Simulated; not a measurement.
# Geometry relaxation of W (part 1 of 2)

W (Immm, 4 atoms in the cell), computed with DFT LDA, scalar-relativistic, plane waves, PAW, no spin polarisation.

The structure derives from a Materials Project entry. It belongs to a series of runs on one base structure; here: film's bulk on the substrate's plane, third vector and atoms relaxed. Figures and captions count atoms from 1; the log counts them from 0 in places.

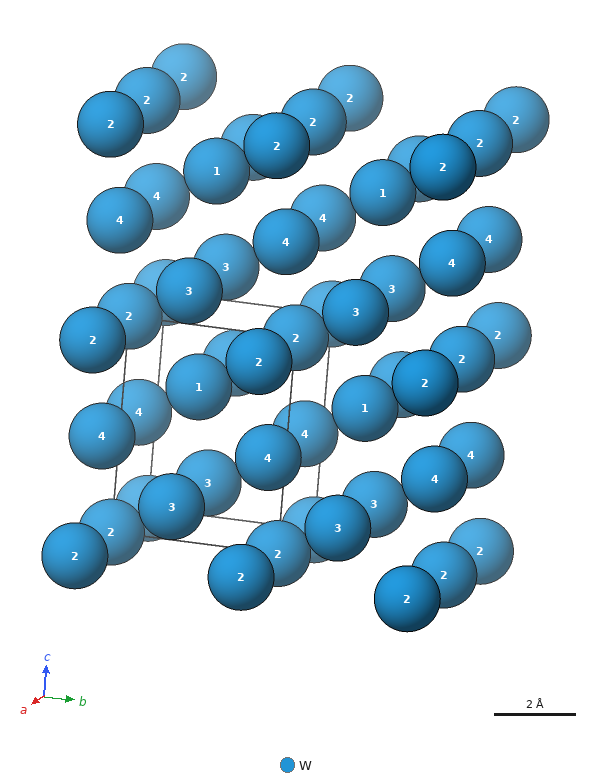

*The input geometry (spheres-only view of the reduced cell, repeated 2 × 2 × 2, seen slightly off an axis; atoms are numbered from 1 in the order of the input).*

Input
```yaml
crystal:
  lattice:
    - [6.6160010959, 0.0, 0.0]
    - [-3.3080005479, 5.7296250205, 0.0]
    - [-1.654000274, 1.4324062551, 1.6031112147]
  atoms:
    - { symbol: W, position: [0.25, 0.5, 0.0] }
    - { symbol: W, position: [0.0, 0.0, 0.0] }
    - { symbol: W, position: [0.75, 0.5, 0.0] }
    - { symbol: W, position: [0.5, 0.0, 0.0] }
basis:
  ecutwfc: 420
kpoints:
  mp_grid: { grid: [6, 6, 21] }
hamiltonian:
  xc: lda
scf:
  occupations: { method: gaussian, width: 0.1 }
output:
  forces: true
  stress: true
  eigenvalues: true
relax:
  adjacent_minimum: "off"
  f_tol: 0.01
  max_steps: 50
  cell: { fix: [a, b, gamma], stress_tol: 0.1 }
```

Run as:
```bash
dft run input.yaml --threads 8 --pin off --max-ram 20480MiB --backend cpu --events-out ev --progress --plain --runs-dir out
```

The program's output
```
Engine: dft, aarch64-unknown-linux-gnu
Pseudopotentials: kind: paw
Pseudopotential: W, paw, valence charge 14, recommended cutoff 420 eV (normal), W.paw
Functional definition: SPW92
  exchange = slater_x
  correlation = pw_c
Crystal: 4 atoms, lattice volume = 60.769 Å³
Basis set: ecut = 420 eV, 1187 PW (Γ)
Bands: 34, of which v1, the nominal top of the filled ones, is band 28 counted from 1 (27 counted from 0)
Symmetry: 8 space group operations
Space group: Immm (ITA 71), of the structure as read, at distance tolerance 3.9e-5 Å
k-points: 380 of 756
Non-local potential: W, projectors of the file, l = 0: 3, l = 1: 2, l = 2: 2, l = 3: 1
PAW form: soft (Blöchl's): semilocal exchange-correlation on the pseudo side does not see the compensation charge
PAW frozen core: W, regenerated for the run's functional, and the local potential with it (the file was generated under x = pbe(κ = 0.804, μ = 0.2195149727645171), c = pbe(β = 0.06672455060314922))
PAW one-centre angular grid: W, 590 points (default); XC on 64 Gauss nodes
Initial density: superposition of atomic densities (neutral atoms: chi_scale 0, normalization atom), corrected by the library's trained network
Initial wavefunctions: pseudopotential atomic-orbital guess
Functional: x = slater, c = lda
SCF iter   1: F=—  HF=-40518.615048 eV  |F-HF|=—  |Δ(HF+E_count)|=         —  Δρ=6.41e-3  dr2=1.28e-2  ethr=1.77e-3  ⟨swp⟩=4.9  Hψ=51022  notcnv=0
preconditioner: auto → Kerker (q_TF=auto, 2.691 Å⁻¹)  [metal: Δε(μ)=0.003 eV  Ē_g=5.287 eV  σ=0.100 eV  W_gap=0.02  n_scr=16 (ndim 8)  ℏωp=23.3 eV  f_vac=0.000  D(μ)=2.77/eV (n_scr^D=20)]
SCF iter   2: F=—  HF=-40518.612578 eV  |F-HF|=—  |Δ(HF+E_count)|=   2.47e-3  Δρ=3.72e-3  dr2=4.33e-3  ethr=2.28e-5  ⟨swp⟩=1.0  Hψ=15965  notcnv=0  defer=2
SCF iter   3: F=—  HF=-40518.611629 eV  |F-HF|=—  |Δ(HF+E_count)|=   9.49e-4  Δρ=2.76e-4  dr2=1.92e-5  ethr=7.73e-6  ⟨swp⟩=2.4  Hψ=19171  notcnv=0  defer=2
SCF iter   4: F=—  HF=-40518.611609 eV  |F-HF|=—  |Δ(HF+E_count)|=   2.01e-5  Δρ=3.74e-5  dr2=5.49e-7  ethr=3.43e-8  ⟨swp⟩=2.1  Hψ=20676  notcnv=0  defer=2
iter 5 did not close the SCF: its close was put off for the readings that it lacked (scf_convergence_deferred on its scf_iter line)
SCF iter   5: F=-40518.611609 eV  HF=-40518.611609 eV  |F-HF|=8.44e-9  |Δ(HF+E_count)|=   7.91e-8  Δρ=9.41e-6  dr2=3.33e-8  ethr=9.80e-10  ⟨swp⟩=2.0  Hψ=16951  notcnv=0  defer=2
SCF iter   6: F=-40518.611609 eV  HF=-40518.611609 eV  |F-HF|=1.38e-10  |Δ(HF+E_count)|=   5.73e-9  Δρ=1.14e-6  dr2=4.77e-10  ethr=5.94e-11  ⟨swp⟩=5.5  Hψ=45267  notcnv=0
SCF 1 converged in 6 iterations: F = -40518.611609 eV  dr2 = 4.77e-10
  greatest PAW one-centre occupation: 1.000 electrons in one spin orbital (limit 2), on the W atom at site 3 (counted from 0), in its partial waves of l = 0
relax step   1: F+E_penalty+E_count = -40518.61160889 eV  Δ(F+E_penalty+E_count) = +0.000e0 eV  max|allowed force component| = 5.420e-25 eV/Å  Δτ_max = 0.0000 Å  P = +7.845 GPa  Ω = 60.769 Å³  fix = [a, b, gamma]  reactions: a -9.674, b +36.129 GPa; gamma -21.086 GPa/rad  (6 SCF iters, dr2 threshold 1.00e-7 eV, accepted)
Crystal: 4 atoms, lattice volume = 59.521 Å³
Basis set: ecut = 420 eV, 1151 PW (Γ)
Initial density: handed on by an earlier stage of this run
Initial wavefunctions: those handed on with the density
iter 1 solved again at ethr=2.79e-6 eV; its pass at ethr=3.10e-3 eV (dr2=1.56e-3 eV) is discarded
SCF iter   1: F=—  HF=-40518.594159 eV  |F-HF|=—  |Δ(HF+E_count)|=         —  Δρ=2.55e-3  dr2=1.62e-3  ethr=2.79e-6  ⟨swp⟩=2.2  Hψ=73097  notcnv=0
preconditioner: auto → Kerker (q_TF=auto, 2.701 Å⁻¹)  [metal: Δε(μ)=0.002 eV  Ē_g=5.424 eV  σ=0.100 eV  W_gap=0.01  n_scr=14 (ndim 8)  ℏωp=23.6 eV  f_vac=0.000  D(μ)=2.63/eV (n_scr^D=20)]
SCF iter   2: F=—  HF=-40518.593885 eV  |F-HF|=—  |Δ(HF+E_count)|=   2.75e-4  Δρ=1.47e-3  dr2=5.73e-4  ethr=2.79e-6  ⟨swp⟩=1.0  Hψ=12920  notcnv=0
SCF iter   3: F=—  HF=-40518.593740 eV  |F-HF|=—  |Δ(HF+E_count)|=   1.45e-4  Δρ=1.26e-4  dr2=5.21e-6  ethr=1.02e-6  ⟨swp⟩=2.4  Hψ=19447  notcnv=0
SCF iter   4: F=—  HF=-40518.593739 eV  |F-HF|=—  |Δ(HF+E_count)|=   1.11e-6  Δρ=1.58e-5  dr2=6.45e-8  ethr=7.14e-10  ⟨swp⟩=6.7  Hψ=55081  notcnv=0
SCF iter   5: F=-40518.593739 eV  HF=-40518.593739 eV  |F-HF|=5.31e-10  |Δ(HF+E_count)|=   9.97e-9  Δρ=2.24e-6  dr2=2.03e-9  ethr=1.15e-10  ⟨swp⟩=2.0  Hψ=32021  notcnv=0
the search or the solves at the SCF's close seem to have found levels that the self-consistency loop had missed (the run counts 15). By its estimate they hold under 1e-12 electrons; where the run keeps them, the occupations were computed again with them
SCF 2 converged in 5 iterations: F = -40518.593739 eV  dr2 = 2.03e-9
relax step   2: F+E_penalty+E_count = -40518.59373875 eV  Δ(F+E_penalty+E_count) = +1.787e-2 eV  max|allowed force component| = 8.510e-25 eV/Å  Δτ_max = 0.0000 Å  P = +15.242 GPa  Ω = 59.521 Å³  energy of the carried Pulay correction = +3.347e-4 eV  fix = [a, b, gamma]  (5 SCF iters, dr2 threshold 4.00e-7 eV, rejected (line search))
Crystal: 4 atoms, lattice volume = 60.431 Å³
Basis set: ecut = 420 eV, 1181 PW (Γ)
iter 1 solved again at ethr=1.65e-6 eV; its pass at ethr=3.10e-3 eV (dr2=9.24e-4 eV) is discarded
SCF iter   1: F=—  HF=-40518.615279 eV  |F-HF|=—  |Δ(HF+E_count)|=         —  Δρ=1.86e-3  dr2=8.80e-4  ethr=1.65e-6  ⟨swp⟩=2.1  Hψ=73050  notcnv=0
preconditioner: auto → Kerker (q_TF=auto, 2.694 Å⁻¹)  [metal: Δε(μ)=0.007 eV  Ē_g=5.337 eV  σ=0.100 eV  W_gap=0.04  n_scr=14 (ndim 8)  ℏωp=23.4 eV  f_vac=0.000  D(μ)=2.72/eV (n_scr^D=20)]
SCF iter   2: F=—  HF=-40518.615132 eV  |F-HF|=—  |Δ(HF+E_count)|=   1.47e-4  Δρ=1.07e-3  dr2=3.13e-4  ethr=1.57e-6  ⟨swp⟩=1.0  Hψ=12920  notcnv=0
SCF iter   3: F=—  HF=-40518.615053 eV  |F-HF|=—  |Δ(HF+E_count)|=   7.82e-5  Δρ=9.34e-5  dr2=2.80e-6  ethr=5.60e-7  ⟨swp⟩=2.4  Hψ=19269  notcnv=0
SCF iter   4: F=—  HF=-40518.615052 eV  |F-HF|=—  |Δ(HF+E_count)|=   9.76e-7  Δρ=1.04e-5  dr2=3.36e-8  ethr=5.00e-9  ⟨swp⟩=2.2  Hψ=20425  notcnv=0
SCF iter   5: F=—  HF=-40518.615052 eV  |F-HF|=—  |Δ(HF+E_count)|=   4.29e-9  Δρ=1.91e-6  dr2=1.37e-9  ethr=6.00e-11  ⟨swp⟩=1.9  Hψ=16438  notcnv=0
SCF iter   6: F=-40518.615052 eV  HF=-40518.615052 eV  |F-HF|=1.46e-11  |Δ(HF+E_count)|=  2.18e-10  Δρ=2.89e-7  dr2=3.17e-11  ethr=1.00e-12  ⟨swp⟩=5.1  Hψ=44260  notcnv=0
the search or the solves at the SCF's close seem to have found levels that the self-consistency loop had missed (the run counts 2). By its estimate they hold under 1e-12 electrons; where the run keeps them, the occupations were computed again with them
SCF 3 converged in 6 iterations: F = -40518.615052 eV  dr2 = 3.17e-11
relax step   3: F+E_penalty+E_count = -40518.61505234 eV  Δ(F+E_penalty+E_count) = -3.443e-3 eV  max|allowed force component| = 1.476e-24 eV/Å  Δτ_max = 0.0000 Å  P = +9.760 GPa  Ω = 60.431 Å³  energy of the carried Pulay correction = +9.013e-5 eV  fix = [a, b, gamma]  reactions: a -8.311, b +37.748 GPa; gamma -22.033 GPa/rad  (6 SCF iters, accepted)
Crystal: 4 atoms, lattice volume = 60.409 Å³
Basis set: ecut = 420 eV, 1177 PW (Γ)
iter 1 solved again at ethr=2.75e-9 eV; its pass at ethr=3.10e-3 eV (dr2=1.54e-6 eV) is discarded
SCF iter   1: F=—  HF=-40518.615088 eV  |F-HF|=—  |Δ(HF+E_count)|=         —  Δρ=8.16e-5  dr2=1.97e-6  ethr=2.75e-9  ⟨swp⟩=3.1  Hψ=66193  notcnv=0
preconditioner: auto → Kerker (q_TF=auto, 2.694 Å⁻¹)  [metal: Δε(μ)=0.004 eV  Ē_g=5.339 eV  σ=0.100 eV  W_gap=0.03  n_scr=14 (ndim 8)  ℏωp=23.4 eV  f_vac=0.000  D(μ)=2.70/eV (n_scr^D=20)]
SCF iter   2: F=—  HF=-40518.615088 eV  |F-HF|=—  |Δ(HF+E_count)|=   4.40e-7  Δρ=4.66e-5  dr2=6.80e-7  ethr=2.75e-9  ⟨swp⟩=1.0  Hψ=12927  notcnv=0
SCF iter   3: F=-40518.615088 eV  HF=-40518.615088 eV  |F-HF|=6.26e-10  |Δ(HF+E_count)|=   2.23e-7  Δρ=3.60e-6  dr2=3.37e-9  ethr=2.54e-10  ⟨swp⟩=3.3  Hψ=46994  notcnv=0
SCF 4 converged in 3 iterations: F = -40518.615088 eV  dr2 = 3.37e-9
relax step   4: F+E_penalty+E_count = -40518.61508765 eV  Δ(F+E_penalty+E_count) = -3.531e-5 eV  max|allowed force component| = 1.183e-24 eV/Å  Δτ_max = 0.0000 Å  P = +9.885 GPa  Ω = 60.409 Å³  energy of the carried Pulay correction = +9.588e-5 eV  fix = [a, b, gamma]  reactions: a -8.223, b +37.851 GPa; gamma -22.092 GPa/rad  (3 SCF iters, dr2 threshold 1.42e-7 eV, accepted)
Crystal: 4 atoms, lattice volume = 60.413 Å³
iter 1 solved again at ethr=1.16e-8 eV; its pass at ethr=3.10e-3 eV (dr2=6.51e-6 eV) is discarded
SCF iter   1: F=—  HF=-40518.615114 eV  |F-HF|=—  |Δ(HF+E_count)|=         —  Δρ=1.78e-4  dr2=9.97e-6  ethr=1.16e-8  ⟨swp⟩=3.1  Hψ=64241  notcnv=0
preconditioner: auto → Kerker (q_TF=auto, 2.694 Å⁻¹)  [metal: Δε(μ)=0.001 eV  Ē_g=5.338 eV  σ=0.100 eV  W_gap=0.01  n_scr=14 (ndim 8)  ℏωp=23.4 eV  f_vac=0.000  D(μ)=2.69/eV (n_scr^D=20)]
SCF iter   2: F=—  HF=-40518.615111 eV  |F-HF|=—  |Δ(HF+E_count)|=   2.40e-6  Δρ=1.01e-4  dr2=3.39e-6  ethr=1.16e-8  ⟨swp⟩=1.1  Hψ=12967  notcnv=0
SCF iter   3: F=-40518.615110 eV  HF=-40518.615110 eV  |F-HF|=2.97e-9  |Δ(HF+E_count)|=   1.22e-6  Δρ=7.35e-6  dr2=1.44e-8  ethr=5.91e-11  ⟨swp⟩=4.3  Hψ=56810  notcnv=0
SCF 5 converged in 3 iterations: F = -40518.615110 eV  dr2 = 1.44e-8
relax step   5: F+E_penalty+E_count = -40518.61511025 eV  Δ(F+E_penalty+E_count) = -2.260e-5 eV  max|allowed force component| = 9.074e-25 eV/Å  Δτ_max = 0.0000 Å  P = +9.866 GPa  Ω = 60.413 Å³  energy of the carried Pulay correction = +9.489e-5 eV  fix = [a, b, gamma]  reactions: a -8.238, b +37.835 GPa; gamma -22.078 GPa/rad  (3 SCF iters, dr2 threshold 3.31e-8 eV, accepted)
Initial wavefunctions: pseudopotential atomic-orbital guess (no wavefunctions were taken with the density)
iter 1 solved again at ethr=2.94e-9 eV; its pass at ethr=3.10e-3 eV (dr2=1.65e-6 eV) is discarded
SCF iter   1: F=—  HF=-40518.615015 eV  |F-HF|=—  |Δ(HF+E_count)|=         —  Δρ=1.52e-5  dr2=2.89e-8  ethr=2.94e-9  ⟨swp⟩=4.1  Hψ=92442  notcnv=0
preconditioner: auto → Kerker (q_TF=auto, 2.694 Å⁻¹)  [metal: Δε(μ)=0.002 eV  Ē_g=5.338 eV  σ=0.100 eV  W_gap=0.01  n_scr=14 (ndim 8)  ℏωp=23.4 eV  f_vac=0.000  D(μ)=2.69/eV (n_scr^D=20)]
SCF iter   2: F=—  HF=-40518.615015 eV  |F-HF|=—  |Δ(HF+E_count)|=   2.16e-7  Δρ=8.34e-6  dr2=9.75e-9  ethr=5.16e-11  ⟨swp⟩=1.9  Hψ=14671  notcnv=0
SCF iter   3: F=-40518.615015 eV  HF=-40518.615015 eV  |F-HF|=3.64e-11  |Δ(HF+E_count)|=   1.70e-9  Δρ=5.33e-7  dr2=1.08e-10  ethr=1.00e-12  ⟨swp⟩=4.5  Hψ=56607  notcnv=0
SCF 6 converged in 3 iterations: F = -40518.615015 eV  dr2 = 1.08e-10
relax step   6: F+E_penalty+E_count = -40518.61501508 eV  Δ(F+E_penalty+E_count) = +9.518e-5 eV  max|allowed force component| = 1.163e-24 eV/Å  Δτ_max = 0.0000 Å  P = +9.866 GPa  Ω = 60.413 Å³  fix = [a, b, gamma]  reactions: a -8.238, b +37.835 GPa; gamma -22.079 GPa/rad  stress off target by 6.70e-3 GPa on what of the cell is left free  SCF on the basis re-selected at this cell (its energy is not comparable with the rows above)  (3 SCF iters)
```

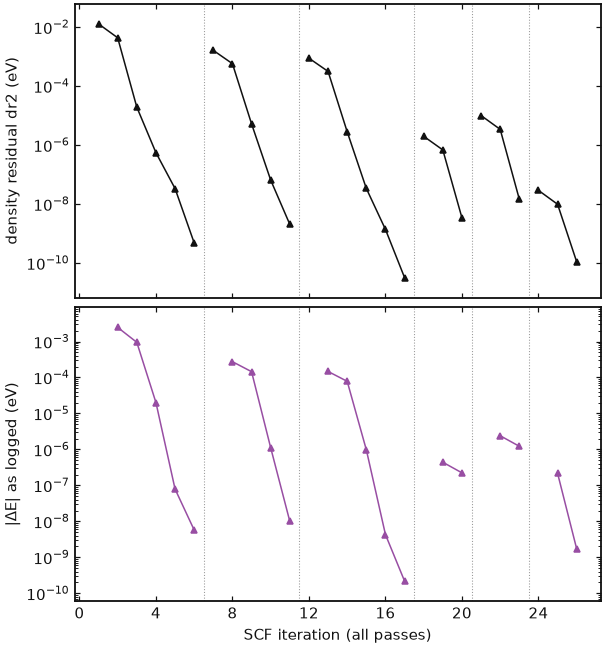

*Convergence of the self-consistent field: density residual dr2 and size of the energy change against the SCF iteration. The dotted lines part the SCF passes of the relaxation: geometry steps, rejected trials and re-solves on a re-selected basis.*

The 6 passes take 3 to 6 iterations each, 26 in all.

The LDA cell relaxation behind this (4 atoms in its input) took 34 s of wall time on 8 threads of Arm Neoverse V1, with a peak memory of 0.88 GiB. The host was shared, so the time is rough. The program was a development build.
